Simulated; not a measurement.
# Heat capacity of YRh from its phonons

YRh in the cubic space group Pm3̄m; a = 3.383 Å. The phonons behind the curve were computed with PBEsol from force constants that density-functional perturbation theory gave on 4 × 4 × 4 wavevectors (a plane-wave cutoff of 420 eV and 12 × 12 × 12 k-points), at the computed lattice constants.

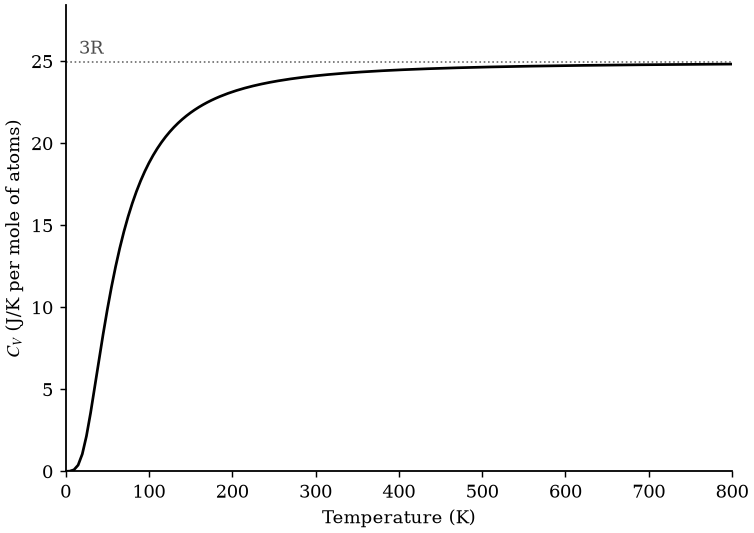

At 300 K the heat capacity is 24.1 J/K per mole of atoms, 97 % of the classical 3R = 24.9. Half of 3R is reached at 60 K and 90 % at 169 K. The highest phonon frequency is 208 cm⁻¹, which corresponds to 299 K: far below that temperature the stiffest modes are hardly excited. The calculation is harmonic and at constant volume, so a measured heat capacity at constant pressure lies somewhat higher at high temperature.

The run (DFPT phonons, PBEsol, YRh, 2 atoms, k-mesh 12×12×12, cutoff 420 eV, q-mesh 4×4×4) took 7.8 min on 4 threads of Arm Neoverse N1, shared host.
